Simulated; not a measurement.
**Geometry relaxation, with input and output: Cu₁₂O (part 1 of 3)**

System: Cu₁₂O (slab, 13 atoms in the cell).
Method: DFT PBE, scalar-relativistic, plane waves, PAW, PAW set soft_1, no spin polarisation.

The structure derives from an entry of the Crystallography Open Database. The input holds or restrains some coordinates. Forces given for the steps count only the free coordinates. Figures and captions count atoms from 1; the log counts them from 0 in places.

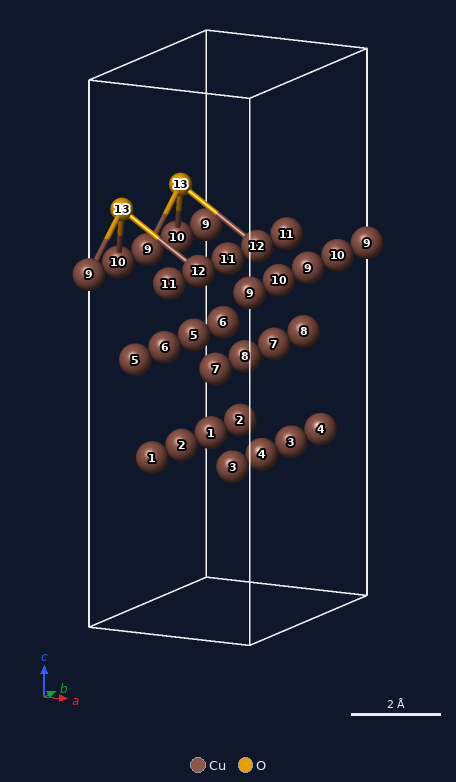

Figure 1. The starting structure (ball-and-stick view of the 1 × 2 repeat of the cell, with the vacuum cut short, seen slightly off an axis; bonded neighbours outside the cell are drawn too; atoms are numbered from 1 in the order of the input). An atom can appear more than once, as a periodic image.

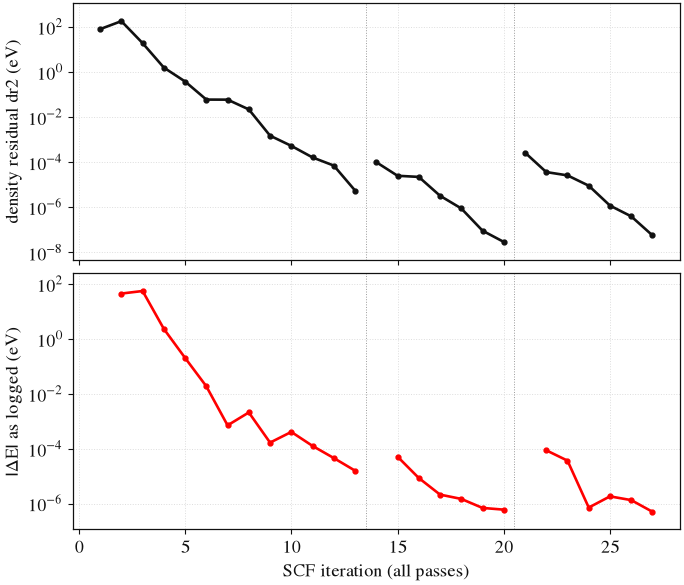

Figure 2. Convergence of the self-consistent field: density residual dr2 and size of the energy change against the SCF iteration. The dotted lines part the SCF passes of the relaxation: geometry steps, rejected trials and re-solves on a re-selected basis. The passes take 13, 7 and 7 iterations.

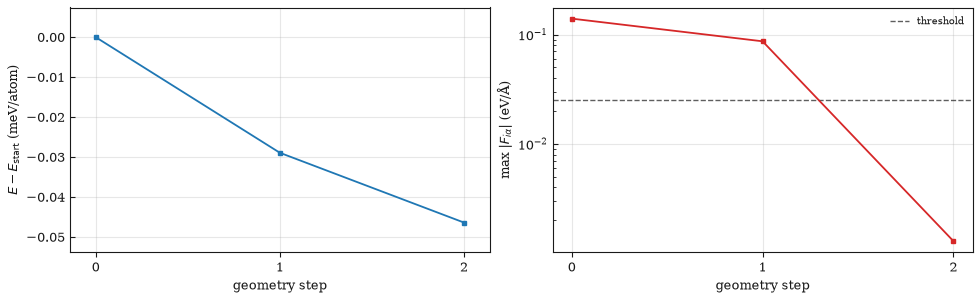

Figure 3. Progress of the restrained relaxation, step by step (the first geometry is step 0 here and step 1 in the log). The largest move is that of O13, 0.009 Å. Cu stays in place. The cell doesn't change. Distances before and after: Cu10–O13 1.744 → 1.737 Å, Cu9–O13 2.034 → 2.029 Å, Cu12–O13 2.288 → 2.283 Å. After 2 geometry steps the energy has fallen by next to nothing (0.0 meV per atom). The largest force component goes from 0.14 to 0.0013 eV/Å. (Atoms are counted from 1 in the order of the input.)

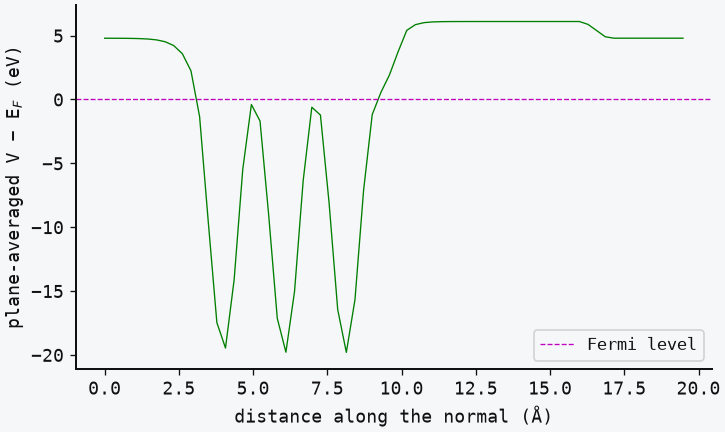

Figure 4. Plane average of the electrostatic potential energy of an electron across the cell, from the Fermi level. The vacuum level lies 6.10 eV above the Fermi level on the upper side and 4.79 eV on the lower.

The input that produced these results follows, with the program's output.

Input file
```yaml
crystal:
  lattice:
    - [5.1319544695, 0.0, 0.0]
    - [-2.5659772347, 4.4444029416, 0.0]
    - [0.0, 0.0, 19.6215699228]
  atoms:
    - { symbol: Cu, position: [0.3333333333, 0.1666666667, 0.2038572864] }
    - { symbol: Cu, position: [0.3333333333, 0.6666666667, 0.2038572864] }
    - { symbol: Cu, position: [0.8333333333, 0.1666666667, 0.2038572864] }
    - { symbol: Cu, position: [0.8333333333, 0.6666666667, 0.2038572864] }
    - { symbol: Cu, position: [0.1666666667, 0.3333333333, 0.3088787979] }
    - { symbol: Cu, position: [0.1666666667, 0.8333333333, 0.3088787979] }
    - { symbol: Cu, position: [0.6666666667, 0.3333333333, 0.3088787979] }
    - { symbol: Cu, position: [0.6666666667, 0.8333333333, 0.3088787979] }
    - { symbol: Cu, position: [0.0, 0.0, 0.4139103015] }
    - { symbol: Cu, position: [0.0, 0.5, 0.4139103015] }
    - { symbol: Cu, position: [0.5, 0.0, 0.4139103015] }
    - { symbol: Cu, position: [0.5, 0.5, 0.4139103015] }
    - { symbol: O, position: [0.0833333333, 0.3333333333, 0.4815480868] }
basis:
  ecutwfc: 420
kpoints:
  mp_grid: { grid: [6, 6, 1] }
hamiltonian:
  xc: pbe
  pseudopotentials: { kind: paw, paw: { folder: soft_1 } }
scf:
  occupations: { method: gaussian, width: 0.1 }
output:
  forces: true
  eigenvalues: true
relax:
  adjacent_minimum: "off"
  f_tol: 0.025
  max_steps: 16
  constraints:
    - { sites: [0, 1, 2, 3, 4, 5, 6, 7, 8, 9, 10, 11] }
    - { sites: [12], fix: xy }
efield:
  axis: 3
  dipole_correction: true
  ramp_width: 0.04
```

Launch command:
```bash
dft run input.yaml --threads 4 --pin off --max-ram 12288MiB --backend cpu --events-out ev --progress --plain --runs-dir out
```

Log
```
Engine: dft, x86_64-unknown-linux-gnu
Pseudopotentials: kind: paw
Pseudopotential: Cu, paw, valence charge 19, recommended cutoff 420 eV (normal), [file]
Pseudopotential: O, paw, valence charge 6, recommended cutoff 420 eV (normal), [file]
Functional definition: PBE
  parameter kappa = 0.804
  parameter beta = 0.06672455060314922
  exchange = pbe_x(kappa = kappa, mu = beta*pi^2/3)
  correlation = pbe_c(beta = beta)
Crystal: 13 atoms, lattice volume = 447.538 Å³
Basis set: ecut = 420 eV, 8735 PW (Γ), exchange–correlation on 72×72×270 points (8 copies of the dense FFT grid, shifted against one another)
Bands: 141, of which v1, the nominal top of the filled ones, is band 117 counted from 1 (116 counted from 0)
Symmetry: 1 space group operations
Space group: P1 (ITA 1), of the structure as read, at distance tolerance 7.6e-5 Å
k-points: 20 of 36 (time reversal used)
Non-local potential: Cu, projectors of the file, l = 0: 3, l = 1: 2, l = 2: 3, l = 3: 1
Non-local potential: O, projectors of the file, l = 0: 2, l = 1: 2, l = 2: 1
PAW form: soft (Blöchl's): semilocal exchange-correlation on the pseudo side does not see the compensation charge
PAW one-centre angular grid: Cu, 590 points (default); XC on 64 Gauss nodes
PAW one-centre angular grid: O, 110 points (default); XC on 64 Gauss nodes
Initial density: superposition of atomic densities (neutral atoms: chi_scale 0, normalization atom)
Initial wavefunctions: pseudopotential atomic-orbital guess
Functional: x = pbe(κ = 0.804, μ = 0.2195149727645171), c = pbe(β = 0.06672455060314922)
SCF iter   1: F=—  HF=-80077.258736 eV  |F-HF|=—  |Δ(HF+E_count)|=         —  Δρ=1.57e-1  dr2=7.67e1  ethr=3.10e-3  p=0.000 e·Å  D=4.69e-5 V/Å  ΔV_dip=-0.00 eV  dr2_dipole=1.64e0  V_vac-E_F(+/−)=4.46/4.46 eV  ⟨swp⟩=7.3  Hψ=11634  notcnv=0  defer=158
efield: sawtooth ramp at fractional position 0.8227 (placed from the atoms, in the widest stretch of the axis that holds none; the zero of the levels goes with the place), width 0.0400; the density the first Hamiltonian is built on has a dipole p = 0.000 e·Å; the dipole correction subtracts the counter field D = 4.69e-5 V/Å, which shifts the + side's vacuum level by -0.00 eV against the − side's; the planar-averaged density in the ramp window peaks in size at 5.5e-5 e/Å³
preconditioner: auto → LDOS  [metal: Δε(μ)=0.050 eV  Ē_g=7.663 eV  σ=0.100 eV  W_gap=0.28  n_scr=98 (ndim 8)  ℏωp=20.6 eV  f_vac=0.614  D(μ)=6.31/eV (n_scr^D=38)  β→1.0]
SCF iter   2: F=—  HF=-80121.402219 eV  |F-HF|=—  |Δ(HF+E_count)|=    4.41e1  Δρ=2.67e-1  dr2=1.73e2  ethr=3.10e-3  p=-0.155 e·Å  D=-6.26e-2 V/Å  ΔV_dip=1.23 eV  dr2_dipole=3.28e-1  V_vac-E_F(+/−)=4.82/3.59 eV  ⟨swp⟩=4.0  Hψ=8691  notcnv=0  defer=342  recentre
SCF iter   3: F=—  HF=-80066.766273 eV  |F-HF|=—  |Δ(HF+E_count)|=    5.46e1  Δρ=6.67e-2  dr2=1.84e1  ethr=3.10e-3  p=-0.070 e·Å  D=-2.83e-2 V/Å  ΔV_dip=0.55 eV  dr2_dipole=8.14e-1  V_vac-E_F(+/−)=5.14/4.59 eV  ⟨swp⟩=4.0  Hψ=7375  notcnv=0  defer=330
SCF iter   4: F=—  HF=-80064.481587 eV  |F-HF|=—  |Δ(HF+E_count)|=    2.28e0  Δρ=2.21e-2  dr2=1.52e0  ethr=3.10e-3  p=-0.139 e·Å  D=-5.62e-2 V/Å  ΔV_dip=1.10 eV  dr2_dipole=2.86e-3  V_vac-E_F(+/−)=5.66/4.56 eV  ⟨swp⟩=2.0  Hψ=4683  notcnv=0  defer=333
SCF iter   5: F=—  HF=-80064.281961 eV  |F-HF|=—  |Δ(HF+E_count)|=   2.00e-1  Δρ=8.98e-3  dr2=3.68e-1  ethr=6.50e-4  p=-0.149 e·Å  D=-6.04e-2 V/Å  ΔV_dip=1.19 eV  dr2_dipole=5.46e-3  V_vac-E_F(+/−)=5.91/4.73 eV  ⟨swp⟩=2.0  Hψ=4680  notcnv=0  defer=333
SCF iter   6: F=—  HF=-80064.263446 eV  |F-HF|=—  |Δ(HF+E_count)|=   1.85e-2  Δρ=3.04e-3  dr2=5.83e-2  ethr=1.57e-4  p=-0.164 e·Å  D=-6.63e-2 V/Å  ΔV_dip=1.30 eV  dr2_dipole=1.61e-3  V_vac-E_F(+/−)=6.03/4.73 eV  ⟨swp⟩=2.0  Hψ=3892  notcnv=0  defer=333
SCF iter   7: F=—  HF=-80064.264147 eV  |F-HF|=—  |Δ(HF+E_count)|=   7.01e-4  Δρ=3.45e-3  dr2=5.79e-2  ethr=2.49e-5  p=-0.165 e·Å  D=-6.68e-2 V/Å  ΔV_dip=1.31 eV  dr2_dipole=5.94e-3  V_vac-E_F(+/−)=6.08/4.76 eV  ⟨swp⟩=2.0  Hψ=3848  notcnv=0  defer=333
SCF iter   8: F=—  HF=-80064.262076 eV  |F-HF|=—  |Δ(HF+E_count)|=   2.07e-3  Δρ=1.84e-3  dr2=2.14e-2  ethr=2.47e-5  p=-0.167 e·Å  D=-6.77e-2 V/Å  ΔV_dip=1.33 eV  dr2_dipole=2.71e-3  V_vac-E_F(+/−)=6.10/4.78 eV  ⟨swp⟩=1.1  Hψ=2488  notcnv=0  defer=333
SCF iter   9: F=—  HF=-80064.262241 eV  |F-HF|=—  |Δ(HF+E_count)|=   1.65e-4  Δρ=5.60e-4  dr2=1.47e-3  ethr=9.14e-6  p=-0.168 e·Å  D=-6.79e-2 V/Å  ΔV_dip=1.33 eV  dr2_dipole=1.30e-4  V_vac-E_F(+/−)=6.12/4.79 eV  ⟨swp⟩=2.4  Hψ=3680  notcnv=0  defer=333
SCF iter  10: F=—  HF=-80064.262645 eV  |F-HF|=—  |Δ(HF+E_count)|=   4.04e-4  Δρ=3.41e-4  dr2=5.20e-4  ethr=6.29e-7  p=-0.168 e·Å  D=-6.79e-2 V/Å  ΔV_dip=1.33 eV  dr2_dipole=1.65e-5  V_vac-E_F(+/−)=6.12/4.79 eV  ⟨swp⟩=2.1  Hψ=4237  notcnv=0  defer=333
SCF iter  11: F=—  HF=-80064.262769 eV  |F-HF|=—  |Δ(HF+E_count)|=   1.25e-4  Δρ=1.53e-4  dr2=1.60e-4  ethr=2.22e-7  p=-0.168 e·Å  D=-6.79e-2 V/Å  ΔV_dip=1.33 eV  dr2_dipole=1.91e-5  V_vac-E_F(+/−)=6.12/4.79 eV  ⟨swp⟩=2.0  Hψ=3772  notcnv=0  defer=333
SCF iter  12: F=—  HF=-80064.262815 eV  |F-HF|=—  |Δ(HF+E_count)|=   4.52e-5  Δρ=1.12e-4  dr2=6.97e-5  ethr=6.82e-8  p=-0.168 e·Å  D=-6.79e-2 V/Å  ΔV_dip=1.33 eV  dr2_dipole=1.98e-6  V_vac-E_F(+/−)=6.12/4.79 eV  ⟨swp⟩=1.4  Hψ=2751  notcnv=0  defer=333
SCF iter  13: F=-80064.262838 eV  HF=-80064.262830 eV  |F-HF|=7.76e-6  |Δ(HF+E_count)|=   1.57e-5  Δρ=3.55e-5  dr2=5.50e-6  ethr=6.68e-9  p=-0.168 e·Å  D=-6.79e-2 V/Å  ΔV_dip=1.33 eV  dr2_dipole=2.28e-7  V_vac-E_F(+/−)=6.12/4.79 eV  ⟨swp⟩=15.4  Hψ=16575  notcnv=0
WARN: efield: at this solve's end the planar-averaged density reaches -5.40e-5 e/Å³ inside the ramp window [0.7717, 0.9137] (bound 1e-5 e/Å³); by the running means of the window's planes the mean density over a ramp is at most 1.09e-5 e/Å³, which is held to the bound (the quickstart, § The vacuum guard, A window that rings); the window's nearer edge stands 5.69 Å from this solve's nearest atom along the axis. Its work functions, free energy, forces, stress, dipole, levels and responses can be off, and this figure does not tell by how much. A short vacuum, a low `basis.ecutwfc` or `basis.ecutrho_ratio` and negative occupations (`scf.occupations.method`) can put density there. See the manual's quickstart, § The vacuum guard
SCF 1 converged in 13 iterations: F = -80064.262838 eV  dr2 = 5.50e-6
  greatest PAW one-centre occupation: 1.000 electrons in one spin orbital (limit 2), on the Cu atom at site 10 (counted from 0), in its partial waves of l = 0
relax step   1: F+E_penalty+E_count = -80064.26283808 eV  Δ(F+E_penalty+E_count) = +0.000e0 eV  max|allowed force component| = 1.397e-1 eV/Å  Δτ_max = 0.0000 Å  (13 SCF iters, dr2 threshold 1.56e-5 eV, accepted)
Initial density: handed on by an earlier stage of this run
Initial wavefunctions: those handed on with the density
iter 1 solved again at ethr=4.30e-8 eV; its pass at ethr=3.10e-3 eV (dr2=1.01e-4 eV) is discarded
SCF iter   1: F=—  HF=-80064.263255 eV  |F-HF|=—  |Δ(HF+E_count)|=         —  Δρ=1.73e-4  dr2=9.88e-5  ethr=4.30e-8  p=-0.168 e·Å  D=-6.79e-2 V/Å  ΔV_dip=1.33 eV  dr2_dipole=1.92e-5  V_vac-E_F(+/−)=6.12/4.79 eV  ⟨swp⟩=2.0  Hψ=8031  notcnv=0
efield: sawtooth ramp at fractional position 0.8227 (handed on by an earlier solve), width 0.0400; the density the first Hamiltonian is built on has a dipole p = -0.168 e·Å; the dipole correction subtracts the counter field D = -6.79e-2 V/Å, which shifts the + side's vacuum level by +1.33 eV against the − side's; the planar-averaged density in the ramp window peaks in size at 5.3e-5 e/Å³
preconditioner: auto → LDOS  [metal: Δε(μ)=0.018 eV  Ē_g=8.522 eV  σ=0.100 eV  W_gap=0.10  n_scr=98 (ndim 8)  ℏωp=20.6 eV  f_vac=0.618  D(μ)=8.74/eV (n_scr^D=52)  β→1.0]
SCF iter   2: F=—  HF=-80064.263205 eV  |F-HF|=—  |Δ(HF+E_count)|=   5.08e-5  Δρ=8.26e-5  dr2=2.47e-5  ethr=4.22e-8  p=-0.167 e·Å  D=-6.73e-2 V/Å  ΔV_dip=1.32 eV  dr2_dipole=8.22e-7  V_vac-E_F(+/−)=6.11/4.79 eV  ⟨swp⟩=2.5  Hψ=4076  notcnv=0
SCF iter   3: F=—  HF=-80064.263213 eV  |F-HF|=—  |Δ(HF+E_count)|=   8.50e-6  Δρ=8.90e-5  dr2=2.20e-5  ethr=1.06e-8  p=-0.167 e·Å  D=-6.75e-2 V/Å  ΔV_dip=1.32 eV  dr2_dipole=9.56e-7  V_vac-E_F(+/−)=6.11/4.79 eV  ⟨swp⟩=2.0  Hψ=4696  notcnv=0
SCF iter   4: F=—  HF=-80064.263211 eV  |F-HF|=—  |Δ(HF+E_count)|=   2.11e-6  Δρ=2.26e-5  dr2=3.22e-6  ethr=9.39e-9  p=-0.167 e·Å  D=-6.74e-2 V/Å  ΔV_dip=1.32 eV  dr2_dipole=6.26e-7  V_vac-E_F(+/−)=6.11/4.79 eV  ⟨swp⟩=2.0  Hψ=3784  notcnv=0
iter 5 did not close the SCF: its close was put off until two iterations running show no level that it waits for move by more than its bar (scf_convergence_deferred on its scf_iter line)
SCF iter   5: F=-80064.263213 eV  HF=-80064.263212 eV  |F-HF|=5.75e-7  |Δ(HF+E_count)|=   1.47e-6  Δρ=1.44e-5  dr2=8.84e-7  ethr=5.21e-10  p=-0.167 e·Å  D=-6.74e-2 V/Å  ΔV_dip=1.32 eV  dr2_dipole=1.06e-7  V_vac-E_F(+/−)=6.11/4.79 eV  ⟨swp⟩=10.2  Hψ=11552  notcnv=0
iter 6 did not close the SCF: its close was put off until two iterations running show no level that it waits for move by more than its bar (scf_convergence_deferred on its scf_iter line)
SCF iter   6: F=-80064.263214 eV  HF=-80064.263213 eV  |F-HF|=7.38e-7  |Δ(HF+E_count)|=   6.91e-7  Δρ=3.91e-6  dr2=9.17e-8  ethr=3.78e-10  p=-0.167 e·Å  D=-6.74e-2 V/Å  ΔV_dip=1.32 eV  dr2_dipole=1.03e-8  V_vac-E_F(+/−)=6.11/4.79 eV  ⟨swp⟩=6.3  Hψ=11084  notcnv=0
SCF iter   7: F=-80064.263214 eV  HF=-80064.263214 eV  |F-HF|=1.97e-7  |Δ(HF+E_count)|=   5.98e-7  Δρ=2.35e-6  dr2=2.91e-8  ethr=3.92e-11  p=-0.167 e·Å  D=-6.74e-2 V/Å  ΔV_dip=1.32 eV  dr2_dipole=2.55e-9  V_vac-E_F(+/−)=6.11/4.79 eV  ⟨swp⟩=5.8  Hψ=9330  notcnv=0
WARN: efield: at this solve's end the planar-averaged density reaches -5.40e-5 e/Å³ inside the ramp window [0.7717, 0.9137] (bound 1e-5 e/Å³); by the running means of the window's planes the mean density over a ramp is at most 1.09e-5 e/Å³, which is held to the bound (the quickstart, § The vacuum guard, A window that rings); the window's nearer edge stands 5.69 Å from this solve's nearest atom along the axis. Its work functions, free energy, forces, stress, dipole, levels and responses can be off, and this figure does not tell by how much. A short vacuum, a low `basis.ecutwfc` or `basis.ecutrho_ratio` and negative occupations (`scf.occupations.method`) can put density there. See the manual's quickstart, § The vacuum guard
SCF 2 converged in 7 iterations: F = -80064.263214 eV  dr2 = 2.91e-8
relax step   2: F+E_penalty+E_count = -80064.26321395 eV  Δ(F+E_penalty+E_count) = -3.759e-4 eV  max|allowed force component| = 8.669e-2 eV/Å  Δτ_max = 0.0033 Å  (7 SCF iters, dr2 threshold 1.22e-6 eV, accepted)
```

The PBE relaxation behind this (13 atoms in its input) took 56 s of wall time on 4 threads of Intel Xeon 6975P-C (Granite Rapids), with a peak memory of 2 GiB. The host was shared with other jobs. The program was a development build.
